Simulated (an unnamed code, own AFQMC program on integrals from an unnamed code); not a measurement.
# WF (quartet): quantum Monte Carlo beside coupled cluster at distance W1–F2 = 2.212 Å, def2-SVP

Aim: compute WF (quartet) with auxiliary-field quantum Monte Carlo on the same integrals as coupled cluster, and set the energies side by side.

Computed with the unnamed code, Gaussian basis, and an in-house AFQMC program on its integrals; all values are calculated. Level: def2-SVP, frozen cores.

The runs, in order: PBE (unrestricted); r2SCAN (unrestricted); PBE0 (unrestricted); B3LYP (unrestricted); wB97M-V (unrestricted); B2PLYP (unrestricted); CCSD(T) on UHF; Phaseless AFQMC, CISD trial on UHF; CCSD(T) on ROHF; Phaseless AFQMC, CISD trial on ROHF.

5 further runs of the same task are left out: 1 for a known fault of the program, 4 that didn't finish. Runs told in other sessions of the task aren't counted.

## 1. The system

The geometry derives from a PBE0/def2-TZVP stationary point (not a proven minimum). One bond is set to the value named and the two fragments are kept rigid. No spin-orbit coupling is included. Elements past krypton take def2 core potentials.

2 atoms, charge 0, spin multiplicity 4.

Atoms are counted from 1 here; the program's logs count them from 0.

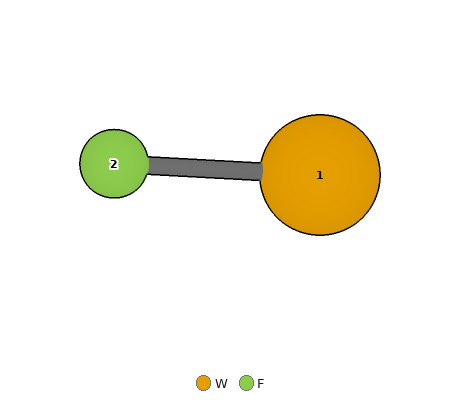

The structure; tungsten amber, fluorine green; atoms are numbered from 1 in the order of the file.

## 2. PBE (unrestricted)

The input, in.yaml:

```yaml
crystal:
  periodic: [false, false, false]
  atoms:
    - {symbol: W, position_ang: [0.000000, 0.000000, 0.000000]}
    - {symbol: F, position_ang: [0.000000, 0.000000, 2.212000]}
basis:
  gaussian: {orbitals: def2-SVP}
magnetization: {spin_polarized: true, initial_magnetization: 3}
hamiltonian: {xc: {name: PBE}}
output: {orbitals: {seedname: orbitals}}
```

Started as:

```
$ dft run in.yaml --threads 1 --pin off --events-out ev --progress --plain --max-ram 1382MiB
```

What it wrote:

```text
Functional definition: PBE
  name "PBE"
  cite "Perdew, Burke & Ernzerhof, Phys. Rev. Lett. 77, 3865 (1996) doi:10.1103/PhysRevLett.77.3865"
  parent pbe
  parameter kappa = 0.804
  parameter beta = 0.06672455060314922
  exchange = pbe_x(kappa = kappa, mu = beta*pi^2/3)
  correlation = pbe_c(beta = beta)
455 factors; their error is unknown
mean field evaluation 1: about -4531.7443 eV, gradient 2.5e1 eV
mean field evaluation 2: about -4301.0256 eV, gradient 1.9e2 eV
mean field evaluation 4: about -4533.8000 eV, gradient 1.1e1 eV
mean field evaluation 8: about -4534.5168 eV, gradient 1.8e-1 eV
mean field evaluation 16: about -4534.7288 eV, gradient 1.1e-1 eV
mean field evaluation 32: about -4534.1950 eV, gradient 5.6e0 eV
mean field evaluation 64: about -4534.4796 eV, gradient 2.6e-4 eV
mean field evaluation 96: about -4534.3332 eV, gradient 1.2e-4 eV
mean field evaluation 128: about -4534.5823 eV, gradient 1.1e0 eV
mean field evaluation 160: about -4532.6204 eV, gradient 4.9e0 eV
mean field evaluation 192: about -4533.7198 eV, gradient 2.1e0 eV
mean field evaluation 224: about -4534.7288 eV, gradient 6.9e-2 eV
mean field evaluation 256: about -4531.5029 eV, gradient 9.3e0 eV
mean field evaluation 288: about -4533.4696 eV, gradient 1.7e0 eV
mean field -4534.72885405 eV, -166.6482116367 hartree, gradient 6.6e-6 eV, S^2 4.455731; 24 other end points of the search recorded, 0 dependent functions left out
reference -4534.72888943 eV, -166.6482129369 hartree; 13, 10 occupied and 33, 36 virtual orbitals, 455 factors
Total energy: -4534.72888943 eV, -166.6482129369 hartree
```

It took 16 s on 1 thread of Intel Xeon 6975P-C (Granite Rapids), shared host.

From the report: ⟨S²⟩ of the determinant 4.456 (pure quartet: 3.75). The determinant of PBE (⟨S²⟩ 4.46) is far from a pure spin state, so its energy mixes those of several spin states; that is harmless only where they are near-degenerate.

## 3. r2SCAN (unrestricted)

in.yaml, as its differences from that of step 2:

```diff
@@ -8,3 +8,2 @@
 magnetization: {spin_polarized: true, initial_magnetization: 3}
-hamiltonian: {xc: {name: PBE}}
-output: {orbitals: {seedname: orbitals}}
+hamiltonian: {xc: {name: r2SCAN}}
```

Launched as before.

What it wrote, cut to the lines that bear on the results:

```text
Functional definition: r2SCAN
  name "r2SCAN"
  cite "Furness, Kaplan, Ning, Perdew & Sun, J. Phys. Chem. Lett. 11, 8208 (2020) doi:10.1021/acs.jpclett.0c02405"
  cite "Furness, Kaplan, Ning, Perdew & Sun, J. Phys. Chem. Lett. 11, 9248 (2020) doi:10.1021/acs.jpclett.0c03077"
  parent r2scan
[...]
455 factors; their error is unknown
[...]
mean field -4536.21660856 eV, -166.7028856066 hartree, gradient 1.5e-5 eV, S^2 4.593396; 13 other end points of the search recorded, 0 dependent functions left out
reference -4536.21663092 eV, -166.7028864283 hartree; 13, 10 occupied and 33, 36 virtual orbitals, 455 factors
Total energy: -4536.21663092 eV, -166.7028864283 hartree
```

Wall time 25 s (1 thread of Intel Xeon 6975P-C (Granite Rapids), shared host).

From the report: ⟨S²⟩ of the determinant 4.593 (pure quartet: 3.75). The determinant of r2SCAN (⟨S²⟩ 4.59) is far from a pure spin state, so its energy mixes those of several spin states; that is harmless only where they are near-degenerate.

## 4. PBE0 (unrestricted)

in.yaml, as its differences from that of step 3:

```diff
@@ -8,2 +8,3 @@
 magnetization: {spin_polarized: true, initial_magnetization: 3}
-hamiltonian: {xc: {name: r2SCAN}}
+hamiltonian: {xc: {name: PBE0}}
+output: {orbitals: {seedname: orbitals}}
```

Launched as before.

What it wrote, cut to the lines that bear on the results:

```text
Functional definition: PBE0
  name "PBE0"
  cite "Adamo & Barone, J. Chem. Phys. 110, 6158 (1999) doi:10.1063/1.478522"
  cite "Perdew, Burke & Ernzerhof, Phys. Rev. Lett. 77, 3865 (1996) doi:10.1103/PhysRevLett.77.3865"
  parent pbe
[...]
443 factors; integrals over basis functions are off by at most 5.1e-4 eV
[...]
mean field -4533.29469872 eV, -166.5955074005 hartree, gradient 1.0e-5 eV, S^2 4.522976; 11 other end points of the search recorded, 0 dependent functions left out
reference -4533.29472591 eV, -166.5955083996 hartree; 13, 10 occupied and 33, 36 virtual orbitals, 443 factors
Total energy: -4533.29472591 eV, -166.5955083996 hartree
```

Wall time 4.9 s (1 thread of Intel Xeon 6975P-C (Granite Rapids), shared host).

From the report: ⟨S²⟩ of the determinant 4.523 (pure quartet: 3.75). The determinant of PBE0 (⟨S²⟩ 4.52) is far from a pure spin state, so its energy mixes those of several spin states; that is harmless only where they are near-degenerate.

## 5. B3LYP (unrestricted)

in.yaml, as its differences from that of step 4:

```diff
@@ -8,3 +8,2 @@
 magnetization: {spin_polarized: true, initial_magnetization: 3}
-hamiltonian: {xc: {name: PBE0}}
-output: {orbitals: {seedname: orbitals}}
+hamiltonian: {xc: {name: B3LYP}}
```

The command is unchanged.

What it wrote, cut to the lines that bear on the results:

```text
Functional definition: B3LYP
  name "B3LYP"
  cite "Stephens, Devlin, Chabalowski & Frisch, J. Phys. Chem. 98, 11623 (1994) doi:10.1021/j100096a001"
  cite "Becke, Phys. Rev. A 38, 3098 (1988) doi:10.1103/PhysRevA.38.3098"
  cite "Lee, Yang & Parr, Phys. Rev. B 37, 785 (1988) doi:10.1103/PhysRevB.37.785"
  cite "Vosko, Wilk & Nusair, Can. J. Phys. 58, 1200 (1980) doi:10.1139/p80-159"
[...]
443 factors; integrals over basis functions are off by at most 5.1e-4 eV
[...]
mean field -4536.90419268 eV, -166.7281538569 hartree, gradient 5.0e-6 eV, S^2 4.382202; 11 other end points of the search recorded, 0 dependent functions left out
reference -4536.90437181 eV, -166.7281604397 hartree; 13, 10 occupied and 33, 36 virtual orbitals, 443 factors
Total energy: -4536.90437181 eV, -166.7281604397 hartree
```

Wall time 4 s (1 thread of Intel Xeon 6975P-C (Granite Rapids), shared host).

From the report: ⟨S²⟩ of the determinant 4.382 (pure quartet: 3.75). The determinant of B3LYP (⟨S²⟩ 4.38) is far from a pure spin state, so its energy mixes those of several spin states; that is harmless only where they are near-degenerate.

## 6. wB97M-V (unrestricted)

in.yaml, as its differences from that of step 5:

```diff
@@ -8,2 +8,3 @@
 magnetization: {spin_polarized: true, initial_magnetization: 3}
-hamiltonian: {xc: {name: B3LYP}}
+hamiltonian: {xc: {name: wB97M-V}}
+output: {orbitals: {seedname: orbitals}}
```

Same command.

What it wrote, cut to the lines that bear on the results:

```text
Functional definition: wB97M-V
  name "wB97M-V"
  cite "Mardirossian & Head-Gordon, J. Chem. Phys. 144, 214110 (2016) doi:10.1063/1.4952647"
  cite "Becke, J. Chem. Phys. 107, 8554 (1997) doi:10.1063/1.475007"
  cite "Vydrov & Van Voorhis, J. Chem. Phys. 133, 244103 (2010) doi:10.1063/1.3521275"
  # Of w^i u^j: cxij and so on, Table III.
[...]
  gx(w, u) = 1 - cx + cx01*u + cx10*w
  gss(w, u) = css00 + css04*u^4 + css10*w + css20*w^2 + css43*w^4*u^3
  gos(w, u) = cos00 + cos10*w + (cos20 + cos21*u)*w^2 + (cos60 + cos61*u)*w^6
[...]
      + integral(e_c_pw_mod_opposite_spin*gos(b97_w_opposite, b97_u_opposite)) + vv10(b, c)
443 factors; integrals over basis functions are off by at most 5.1e-4 eV
97 factors; integrals over basis functions are off by at most 9.1e-4 eV
[...]
mean field -4532.98687257 eV, -166.5841949981 hartree, gradient 1.4e-5 eV, S^2 4.280224; 11 other end points of the search recorded, 0 dependent functions left out
reference -4532.98691329 eV, -166.5841964944 hartree; 13, 10 occupied and 33, 36 virtual orbitals, 443 factors
Total energy: -4532.98691329 eV, -166.5841964944 hartree
```

Wall time 20 s (1 thread of Intel Xeon 6975P-C (Granite Rapids), shared host); peak memory 0.26 GiB.

From the report: ⟨S²⟩ of the determinant 4.280 (pure quartet: 3.75). The determinant of wB97M-V (⟨S²⟩ 4.28) is far from a pure spin state, so its energy mixes those of several spin states; that is harmless only where they are near-degenerate.

## 7. B2PLYP (unrestricted)

in.yaml, as its differences from that of step 6:

```diff
@@ -8,3 +8,3 @@
 magnetization: {spin_polarized: true, initial_magnetization: 3}
-hamiltonian: {xc: {name: wB97M-V}}
-output: {orbitals: {seedname: orbitals}}
+hamiltonian: {xc: {name: B2PLYP}}
+correlation: {electrons: outside_noble_gas}
```

The command is unchanged.

What it wrote, cut to the lines that bear on the results:

```text
Functional definition: B2PLYP
  name "B2PLYP"
  cite "Grimme, J. Chem. Phys. 124, 034108 (2006) doi:10.1063/1.2148954"
  cite "Becke, Phys. Rev. A 38, 3098 (1988) doi:10.1103/PhysRevA.38.3098"
  cite "Lee, Yang & Parr, Phys. Rev. B 37, 785 (1988) doi:10.1103/PhysRevB.37.785"
[...]
443 factors; integrals over basis functions are off by at most 5.1e-4 eV
[...]
mean field -4526.13219668 eV, -166.3322903054 hartree, gradient 5.1e-6 eV, S^2 4.479559; 12 other end points of the search recorded, 0 dependent functions left out
5 core orbitals not correlated: weight in the atoms' cores, before any rotation towards them, 0.999 or more for the frozen orbitals, at most 0.001 for the correlated occupied ones
reference -4526.13231025 eV, -166.3322944791 hartree; 8, 5 occupied and 33, 36 virtual orbitals, 443 factors
second order -9.28149622 eV of doubles, -0.00000000 eV of singles
Total energy: -4528.63831423 eV, -166.4243884267 hartree
```

Wall time 8 s (1 thread of Intel Xeon 6975P-C (Granite Rapids), shared host).

From the report: ⟨S²⟩ of the determinant 4.480 (pure quartet: 3.75). The determinant of B2PLYP (⟨S²⟩ 4.48) is far from a pure spin state, so its energy mixes those of several spin states; that is harmless only where they are near-degenerate.

## 8. CCSD(T) on UHF

in.yaml, as its differences from that of step 7:

```diff
@@ -8,3 +8,2 @@
 magnetization: {spin_polarized: true, initial_magnetization: 3}
-hamiltonian: {xc: {name: B2PLYP}}
-correlation: {electrons: outside_noble_gas}
+correlation: {method: ccsd_t, electrons: outside_noble_gas, hamiltonian_folder: ham}
```

Same command.

What it wrote, cut to the lines that bear on the results:

```text
Functional definition: HF
  name "HF"
  cite "Fock, Z. Phys. 61, 126 (1930) doi:10.1007/BF01340294"
  parent pbe
[...]
443 factors; integrals over basis functions are off by at most 5.1e-4 eV
[...]
mean field -4508.14135133 eV, -165.6711389334 hartree, gradient 2.8e-6 eV, S^2 4.594372; 33 other end points of the search recorded, 0 dependent functions left out
determinant -4508.14135133 eV, -165.6711389334 hartree, with singles and doubles -4515.77696643 eV, -165.9517426126 hartree
determinant -4508.05132421 eV, -165.6678304977 hartree, with singles and doubles -4515.69705697 eV, -165.9488059943 hartree
determinant -4508.04866820 eV, -165.6677328911 hartree, with singles and doubles -4515.58052590 eV, -165.9445235566 hartree
determinant -4507.73287963 eV, -165.6561278754 hartree, with singles and doubles -4515.46416014 eV, -165.9402471937 hartree
[...]
determinant -4507.33762857 eV, -165.6416026667 hartree, with singles and doubles -4515.16145351 eV, -165.9291229302 hartree
determinant -4506.60765718 eV, -165.6147767129 hartree, with singles and doubles -4514.35714024 eV, -165.8995649628 hartree
5 core orbitals not correlated: weight in the atoms' cores, before any rotation towards them, 0.998 or more for the frozen orbitals, at most 0.002 for the correlated occupied ones
reference -4508.14135133 eV, -165.6711389334 hartree; 8, 5 occupied and 33, 36 virtual orbitals, 443 factors
second order -7.20727821 eV of doubles, -0.00000000 eV of singles
cycle   1  -7.93752074 eV  change   -2.1e-6 eV  update   6.8e-6
[...]
cycle   4  -7.93751335 eV  change    4.0e-6 eV  update   3.0e-6
perturbative correction -0.61566643 eV, -0.0226253241 hartree
WARN: the results are in doubt because among natural orbitals the method converges to other amplitudes
Total energy: -4516.69453111 eV, -165.9854624928 hartree
In doubt: among natural orbitals the method converges to other amplitudes
```

It took 41 s on 1 thread of Intel Xeon 6975P-C (Granite Rapids), shared host.

From the report: ⟨S²⟩ of the determinant 4.594 (pure quartet: 3.75); correlation -8.5532 eV; T1 0.069; largest double amplitude 0.32. The determinant of CCSD(T) (⟨S²⟩ 4.59) is far from a pure spin state, so its energy mixes those of several spin states; high orders of coupled cluster remove much of that, low ones don't. Mind the lines of doubt at the end of the log.

This run also writes the integrals to the folder ham.

(Continued in part 2 of 2.)
